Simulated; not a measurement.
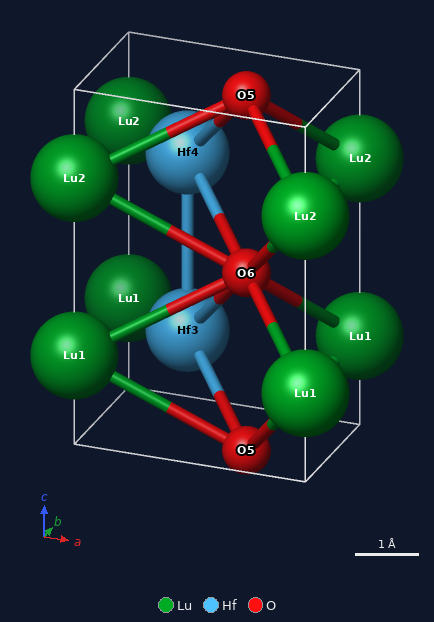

The structure (ball-and-stick view of the cell of the calculation, seen slightly off an axis; atoms are numbered from 1 in the order of the input). An atom can appear more than once, as a periodic image.

## LuHfO: single-point calculation

The run: single-point calculation of LuHfO (P-6m2, 6 atoms in the cell). Method and program: DFT PBE, scalar-relativistic, plane waves, PAW, no spin polarisation.

The structure was made by a generator, so it may or may not be a known phase. Figures and captions count atoms from 1; the log counts them from 0 in places.

Log:
```
Engine: dft, x86_64-unknown-linux-gnu
Pseudopotentials: kind: paw
Pseudopotential: Lu, paw, valence charge 25, recommended cutoff 420 eV (normal), Lu.paw
Pseudopotential: Hf, paw, valence charge 26, recommended cutoff 420 eV (normal), Hf.paw
Pseudopotential: O, paw, valence charge 6, recommended cutoff 420 eV (normal), O.paw
Functional definition: PBE
  parameter kappa = 0.804
  parameter beta = 0.06672455060314922
  exchange = pbe_x(kappa = kappa, mu = beta*pi^2/3)
  correlation = pbe_c(beta = beta)
Crystal: 6 atoms, lattice volume = 119.231 Å³
Basis set: ecut = 420 eV, 2305 PW (Γ), exchange–correlation on 72×72×80 points (8 copies of the dense FFT grid, shifted against one another)
Bands: 69, of which v1, the nominal top of the filled ones, is band 57 counted from 1 (56 counted from 0)
Symmetry: 24 space group operations
Space group: P-6m2 (ITA 187), of the structure as read, at distance tolerance 4.9e-5 Å
k-points: 21 of 144 (time reversal used)
Non-local potential: Lu, projectors of the file, l = 0: 3, l = 1: 2, l = 2: 2, l = 3: 3
Non-local potential: Hf, projectors of the file, l = 0: 3, l = 1: 2, l = 2: 2, l = 3: 3
Non-local potential: O, projectors of the file, l = 0: 2, l = 1: 2, l = 2: 1
PAW form: soft (Blöchl's): semilocal exchange-correlation on the pseudo side does not see the compensation charge
PAW one-centre angular grid: Lu, 590 points (default); XC on 64 Gauss nodes
PAW one-centre angular grid: Hf, 590 points (default); XC on 64 Gauss nodes
PAW one-centre angular grid: O, 110 points (default); XC on 64 Gauss nodes
Initial density: superposition of atomic densities (neutral atoms: chi_scale 0, normalization atom), corrected by the library's trained network
Initial wavefunctions: pseudopotential atomic-orbital guess
Functional: x = pbe(κ = 0.804, μ = 0.2195149727645171), c = pbe(β = 0.06672455060314922)
SCF iter   1: F=—  HF=-62031.897058 eV  |F-HF|=—  |Δ(HF+E_count)|=         —  Δρ=1.92e-2  dr2=7.66e-1  ethr=1.77e-3  ⟨swp⟩=5.1  Hψ=5332  notcnv=0
preconditioner: auto → Kerker (q_TF=auto, 2.708 Å⁻¹)  [metal: Δε(μ)=0.045 eV  Ē_g=14.186 eV  σ=0.200 eV  W_gap=0.13  n_scr=40 (ndim 8)  ℏωp=35.0 eV  f_vac=0.000  D(μ)=10.48/eV (n_scr^D=120)]
SCF iter   2: F=—  HF=-62031.834621 eV  |F-HF|=—  |Δ(HF+E_count)|=   6.24e-2  Δρ=1.02e-2  dr2=2.54e-1  ethr=6.72e-4  ⟨swp⟩=2.0  Hψ=2745  notcnv=0  defer=1
SCF iter   3: F=—  HF=-62031.835907 eV  |F-HF|=—  |Δ(HF+E_count)|=   1.29e-3  Δρ=4.43e-3  dr2=2.12e-2  ethr=2.23e-4  ⟨swp⟩=2.0  Hψ=1943  notcnv=0  defer=1
SCF iter   4: F=—  HF=-62031.803131 eV  |F-HF|=—  |Δ(HF+E_count)|=   3.28e-2  Δρ=2.31e-3  dr2=6.97e-3  ethr=1.86e-5  ⟨swp⟩=3.0  Hψ=2623  notcnv=0  defer=4
SCF iter   5: F=—  HF=-62031.802882 eV  |F-HF|=—  |Δ(HF+E_count)|=   2.49e-4  Δρ=1.21e-3  dr2=2.20e-3  ethr=6.11e-6  ⟨swp⟩=2.0  Hψ=2588  notcnv=0  defer=4
SCF iter   6: F=—  HF=-62031.802046 eV  |F-HF|=—  |Δ(HF+E_count)|=   8.36e-4  Δρ=4.59e-4  dr2=3.38e-4  ethr=1.93e-6  ⟨swp⟩=2.1  Hψ=2507  notcnv=0  defer=4
SCF iter   7: F=—  HF=-62031.802015 eV  |F-HF|=—  |Δ(HF+E_count)|=   3.10e-5  Δρ=4.24e-4  dr2=2.11e-4  ethr=2.97e-7  ⟨swp⟩=3.1  Hψ=3196  notcnv=0  defer=4
SCF iter   8: F=—  HF=-62031.801931 eV  |F-HF|=—  |Δ(HF+E_count)|=   8.35e-5  Δρ=1.25e-4  dr2=2.17e-5  ethr=1.85e-7  ⟨swp⟩=2.2  Hψ=2593  notcnv=0  defer=4
SCF iter   9: F=—  HF=-62031.801894 eV  |F-HF|=—  |Δ(HF+E_count)|=   3.72e-5  Δρ=3.54e-5  dr2=2.23e-6  ethr=1.90e-8  ⟨swp⟩=2.0  Hψ=2530  notcnv=0  defer=4
SCF iter  10: F=—  HF=-62031.801893 eV  |F-HF|=—  |Δ(HF+E_count)|=   9.23e-7  Δρ=1.42e-5  dr2=2.03e-7  ethr=1.95e-9  ⟨swp⟩=2.8  Hψ=3245  notcnv=0  defer=4
SCF iter  11: F=-62031.801893 eV  HF=-62031.801893 eV  |F-HF|=3.87e-9  |Δ(HF+E_count)|=   4.57e-8  Δρ=3.37e-6  dr2=1.17e-8  ethr=8.77e-11  ⟨swp⟩=13.0  Hψ=8384  notcnv=0
SCF 1 converged in 11 iterations: F = -62031.801893 eV  dr2 = 1.17e-8
  greatest PAW one-centre occupation: 0.998 electrons in one spin orbital (limit 2), on the Hf atom at site 3 (counted from 0), in its partial waves of l = 0
```

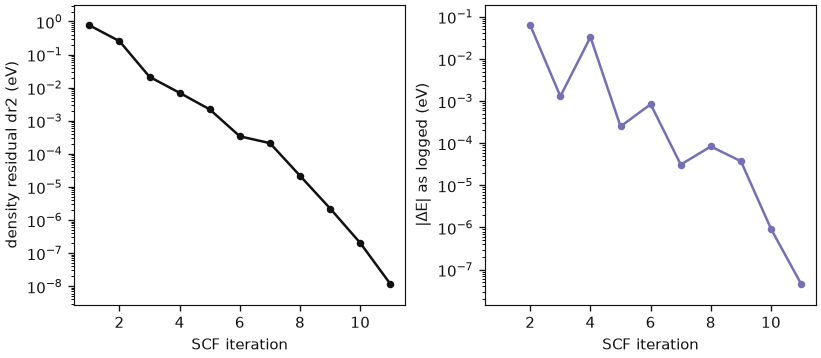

Convergence of the self-consistent field: density residual dr2 and size of the energy change against the SCF iteration. The residual falls at every step.

```
SCF converged after 11 iterations
Free energy (F): -62031.801893 eV
Harris-Foulkes:  -62031.801893 eV  (|F-HF|=3.87e-9)
Internal energy: -62031.588191 eV  (E = F + TS)
E sigma→0 (E₀):  -62031.695042 eV
Entropy (-TS):   -0.213703 eV (-35.617 meV/atom)
Fermi energy:    14.533644 eV
--- Per-component energies (eV) ---
  E_band       = -105.939786
  E_kinetic    = 2031.750761
  E_local      = -25678.315589  (includes V_loc(G=0)·N_el)
  E_nonlocal   = -1236.843367
  E_hartree    = 11268.288029
  E_xc         = -1181.895724
  E_vxc        = -1234.140747  (∫ρ·V_xc dr)
  E_paw        = -28919.200245  (= ΣΔE_a)
  E_vpaw       = 3475.041781  (= ΣTr[D̂ρ^β])
  E_aug_tail   = 0.004532  (compensation charges beyond the density's cutoff)
  E_ewald      = -18315.376588
  E_smearing   = -0.213703  (= −TS)
  E_closure    = 0.000000  (closes the sum)
  Σ components = -62031.801893   (vs F -62031.801893, Δ=0.00e0)
--- Forces (eV/Å), atoms counted from 1 ---
  atom   1  Lu     0.00000000    -0.00000000     0.00000000
  atom   2  Lu    -0.00000000    -0.00000000     0.00000000
  atom   3  Hf    -0.00000000     0.00000000     0.00000000
  atom   4  Hf    -0.00000000     0.00000000     0.00000000
  atom   5  O      0.00000000    -0.00000000     0.00000000
  atom   6  O     -0.00000000    -0.00000000     0.00000000
  max |Σ_I F_I| component: 1.57e-16 eV/Å
--- Stress (GPa, compression-positive) ---
        0.269149       0.000000       0.000000
        0.000000       0.269149       0.000000
        0.000000       0.000000       0.271249
  P = ⅓ Tr σ = 0.2698 GPa (2.698 kbar)
--- Band table (eV; the first three rows and the last of 21) ---
  k-point 0: bands = ["-47.7520", "-47.6929", "-41.7050", "-41.6178", "-16.7254", "-16.5868", "-16.5868", "-16.4821", "-16.4821", "-15.8293", "-13.0049", "-12.4404", "-12.4404", "-12.2982", "-12.2982", "-11.8085", "-2.2467", "-1.8009", "2.2560", "2.2576", "2.2601", "2.2623", "2.2811", "2.2897", "2.2897", "2.2914", "2.2914", "2.3114", "2.3114", "2.3483", "2.3483", "2.3676", "9.4181", "9.4250", "9.4421", "9.4421", "9.4706", "9.4706", "9.5003", "9.5176", "9.5239", "9.5515", "9.5515", "9.5664", "9.5664", "9.5798", "10.0096", "10.4975", "11.2879", "11.2879", "12.1247", "12.1247", "13.1462", "13.1462", "13.4524", "13.8888", "14.2933", "14.9562", "15.4106", "15.4106", "16.3561", "16.3561", "16.4520", "17.3907", "17.3907", "17.4490", "17.4490", "17.8277", "17.8277"]
  k-point 1: bands = ["-47.7434", "-47.7016", "-41.6924", "-41.6306", "-16.6010", "-16.5716", "-16.5716", "-16.4976", "-16.4976", "-15.9679", "-12.8421", "-12.4199", "-12.4199", "-12.3193", "-12.3193", "-11.9977", "-2.1840", "-1.8693", "2.2563", "2.2574", "2.2604", "2.2620", "2.2915", "2.2943", "2.2943", "2.2977", "2.2977", "2.3085", "2.3085", "2.3392", "2.3392", "2.3520", "9.4339", "9.4568", "9.4568", "9.4603", "9.4822", "9.4822", "9.4976", "9.5185", "9.5230", "9.5394", "9.5394", "9.5413", "9.5440", "9.5440", "10.3896", "10.6771", "11.3970", "11.3970", "11.9870", "11.9870", "13.1884", "13.4955", "13.4955", "14.2770", "14.3105", "15.1130", "15.2139", "15.2139", "16.2498", "16.4418", "16.4418", "17.1341", "17.1341", "17.4178", "17.4178", "17.8009", "17.8009"]
  k-point 2: bands = ["-47.7225", "-47.7225", "-41.6616", "-41.6616", "-16.5347", "-16.5347", "-16.5347", "-16.5347", "-16.2914", "-16.2914", "-12.4330", "-12.4330", "-12.3699", "-12.3699", "-12.3699", "-12.3699", "-2.0295", "-2.0295", "2.2569", "2.2569", "2.2612", "2.2612", "2.3013", "2.3013", "2.3013", "2.3013", "2.3180", "2.3180", "2.3180", "2.3180", "2.3192", "2.3192", "9.4788", "9.4788", "9.4873", "9.4873", "9.4950", "9.4950", "9.4950", "9.4950", "9.5122", "9.5122", "9.5122", "9.5122", "9.5208", "9.5208", "10.8897", "10.8897", "11.6774", "11.6774", "11.6774", "11.6774", "13.2582", "13.2582", "14.3998", "14.3998", "14.3998", "14.3998", "15.3060", "15.3060", "16.6146", "16.6146", "16.6146", "16.6146", "17.3544", "17.3544", "17.5430", "17.5430", "17.5430"]
  k-point 20: bands = ["-47.7218", "-47.7218", "-41.6634", "-41.6634", "-16.5581", "-16.5581", "-16.4915", "-16.4915", "-16.2879", "-16.2879", "-12.4374", "-12.4374", "-12.4332", "-12.4332", "-12.3334", "-12.3334", "-2.0066", "-2.0066", "2.2571", "2.2571", "2.2636", "2.2636", "2.3028", "2.3028", "2.3030", "2.3030", "2.3170", "2.3170", "2.3181", "2.3181", "2.3186", "2.3186", "9.4731", "9.4731", "9.4844", "9.4844", "9.4915", "9.4915", "9.4968", "9.4968", "9.5194", "9.5194", "9.5285", "9.5285", "9.5287", "9.5287", "11.0082", "11.0082", "11.1009", "11.1009", "12.1936", "12.1936", "14.1546", "14.1546", "14.3524", "14.3524", "14.3974", "14.3974", "14.6478", "14.6478", "15.5562", "15.5562", "16.0182", "16.0182", "17.6040", "17.6040", "18.0485", "18.0485", "18.9695"]
```

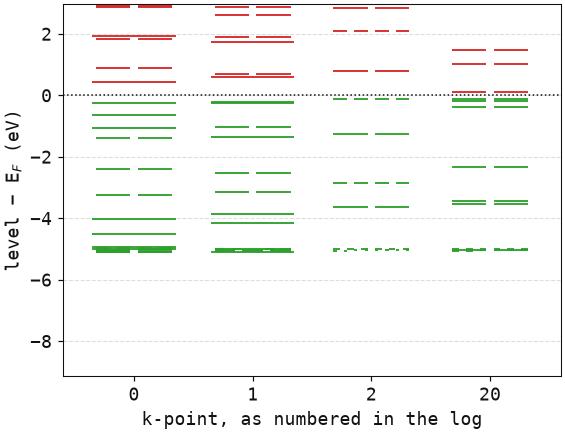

Kohn–Sham levels near the Fermi level (dotted) at the few k-points that the log prints; levels within 0.02 eV of each other stand side by side. The system is metallic on the full mesh.

This output came from the following input.

The input:
```yaml
crystal:
  lattice:
    - [4.868735763, 0.0, 0.0]
    - [-2.4343678815, 4.2164488551, 0.0]
    - [0.0, 0.0, 5.8080176258]
  atoms:
    - { symbol: Lu, position: [0.0, 0.0, 0.25] }
    - { symbol: Lu, position: [0.0, 0.0, 0.75] }
    - { symbol: Hf, position: [0.3333333333, 0.6666666667, 0.25] }
    - { symbol: Hf, position: [0.3333333333, 0.6666666667, 0.75] }
    - { symbol: O, position: [0.6666666667, 0.3333333333, 0.0] }
    - { symbol: O, position: [0.6666666667, 0.3333333333, 0.5] }
basis:
  ecutwfc: 420
kpoints:
  mp_grid: { grid: [6, 6, 4] }
hamiltonian:
  xc: pbe
scf:
  occupations: { method: gaussian, width: 0.2 }
  lower_state_search: "off"
output:
  forces: true
  stress: true
  eigenvalues: true
```

Launch command:
```bash
dft run input.yaml --threads 1 --pin off --max-ram 2560MiB --backend cpu --events-out ev --progress --plain --runs-dir out
```

Results in brief:

```csv
quantity,value
outcome,converged
space group (tolerance 0.01 Å),P-6m2 (187)
electrons treated,114
free energy,−62031.8019 eV
Fermi energy,14.534 eV
gap on the k-point mesh,none (metallic)
pressure,0.27 GPa
largest force (length of the vector),under 0.001 eV/Å
hardware,"1 thread of Intel Xeon @ 2.70GHz, 189 GiB of memory available, shared host"
wall time,20 s
peak memory,0.47 GiB
```

Notes:

Spin–orbit coupling is left out, which matters for Hf.
